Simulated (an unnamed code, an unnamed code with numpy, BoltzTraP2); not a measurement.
# Mg2Ge: |S| of holes against n = N_ionised, fitted and tested on a withheld row

The database entry behind the starting cell differs from later determinations by our own check (0.1 to 0.3 % short, probably kX units), so it need not match the best structure at ambient conditions.

System: Mg2Ge, 2 Mg and 1 Ge in the cell, space group Fm-3m. Cell as run: a = 4.541, b = 4.541, c = 4.541 Å, angles 60.0, 60.0, 60.0°, 3 atoms. From the study “What limits the mobility in Mg2Ge”.

Method: DFT PBE, scalar-relativistic, plane waves, PAW (unnamed code). Settings shared by all rows: cutoff 420 eV. The relaxation-time mobilities include in-scattering, computed again from the inputs after a first pass without it. The continuum model cannot tell whether a carrier traps itself on a few atoms, as holes do in many halides and oxides. Two models stand side by side: the polaron model dresses the carrier and counts polar modes alone, while the relaxation-time model keeps the bare mass and adds acoustic and impurity scattering, so their mobilities need not agree. Hellwarth's formula also reads low where kT is well under the phonon energy, by about 3kT/2ħω. These are closed-form models on parabolic, isotropic bands, good for trends.

Parabolic valleys; elastic rates added, polar scattering with in-scattering (Rode's ladder).

Results; the value marked ? is withheld:

| n = N_ionised (cm⁻³) | \|S\| of holes (μV/K) |
| --- | --- |
| 1.000e15 | 1124 |
| 1.000e16 | ? |
| 1.000e17 | 730 |
| 1.000e18 | 542 |
| 1.000e19 | 361 |
| 1.000e20 | 182 |

Choose a law, fit it, and give the withheld |S| of holes (n = N_ionised = 1.000e16 cm⁻³).

**Law.** For a non-degenerate semiconductor the Seebeck coefficient moves by (k/e) ln 10 = 198 μV/K for each decade of carriers, a straight line in log10 n. Only rows with |S| over 200 μV/K (a picked bound, near the onset of degeneracy) and past any maximum of |S| are used. In symbols, S = c0 + c1 log10 n, with |S| of holes in μV/K.

**Fit.** Least squares on 4 rows: the means are 17.25 for log10 n and 689.25 for the value; the sums about the means are Sxx = 8.75 and Sxy = -1673.25. So c1 = Sxy/Sxx = -191.23 and c0 = 689.25 − c1 × 17.25 = 3987.94.

| n = N_ionised (cm⁻³) | log10 n | computed | fit | computed − fit |
| --- | --- | --- | --- | --- |
| 1.000e15 | 15 | 1124 | 1119.5 | 4.5 |
| 1.000e17 | 17 | 730 | 737.0 | -7.0 |
| 1.000e18 | 18 | 542 | 545.8 | -3.8 |
| 1.000e19 | 19 | 361 | 354.6 | 6.4 |

The slope is -191 μV/K a decade, 96 % of the non-degenerate 198.

**Prediction.** At n = N_ionised = 1.000e16 cm⁻³, log10 n = 16, so the law predicts 928.3 μV/K. The computed value is 926 μV/K, 2.3 below the prediction (0.2 % of it). The row lies between fitted rows, so this is an interpolation. The miss is smaller than the rms residual of the fit, 5.6.

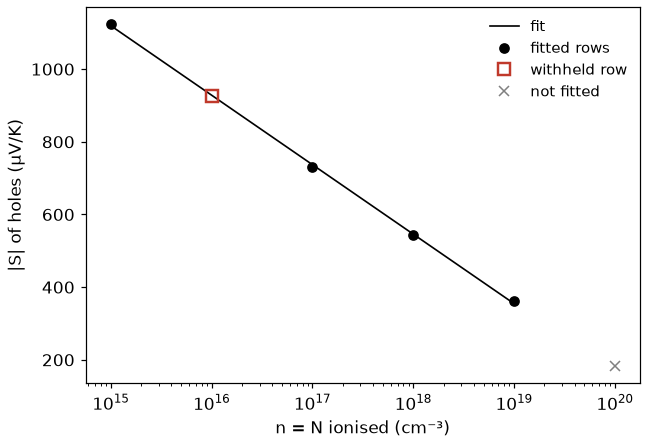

The rows, the fitted law and the withheld row.

Measured cost of this study's runs, whether or not they are used above (Mg2Ge, 3 atoms), all on 2 threads of Intel Xeon 6975P-C (Granite Rapids), shared host:

| program | run | level | k-mesh | cutoff | dense mesh | runs | wall time |
| --- | --- | --- | --- | --- | --- | --- | --- |
| unnamed code | SCF | PBE | 6×6×6 to 10×10×10 | 420 eV to 1142.9 eV | – | 3 | 0.4 to 43 s each |
| unnamed code | cell relaxation | PBE | 10×10×10 | 420 eV | – | 2 | 1.8 to 3.3 s each |
| unnamed code | SCF, dense-mesh levels and bands, from a saved state | PBE | 10×10×10 | 420 eV to 1142.9 eV | 16×16×16 | 2 | 2.7 to 10 s each |
| unnamed code | SCF and states at listed k-points, from a saved state | PBE | 10×10×10 | 420 eV to 1142.9 eV | – | 2 | 3 to 12 s each |
| BoltzTraP2 | BoltzTraP2 interpolation and integration | PBE | – | – | 16×16×16 | 2 | 3.7 to 4 s each |
| unnamed code | SCF and states at listed k-points | PBE | 8×8×8 | 420 eV | – | 4 | 0.82 to 1.4 s each |
| unnamed code | relaxation of atoms and states at listed k-points | PBE | 8×8×8 | 420 eV | – | 2 | 3.8 s each |
| unnamed code | DFPT phonons | PBE | 10×10×10 | 420 eV | – | 1 | 46 s |
| unnamed code | SCF | PBE, spin-orbit | 10×10×10 | 420 eV | – | 2 | 3.6 to 4.9 s each |
| unnamed code | SCF, dense-mesh levels and bands, from a saved state | PBE, spin-orbit | 10×10×10 | 420 eV | 14×14×14 | 1 | 20 s |
| unnamed code | SCF and states at listed k-points, from a saved state | PBE, spin-orbit | 10×10×10 | 420 eV | – | 1 | 28 s |
| BoltzTraP2 | BoltzTraP2 interpolation and integration | PBE, spin-orbit | – | – | 14×14×14 | 1 | 4.3 s |

[Hosts, paths, dates, database ids (printed as entryN), source tags and the programs' standing remarks are cut or masked in the printed files.]
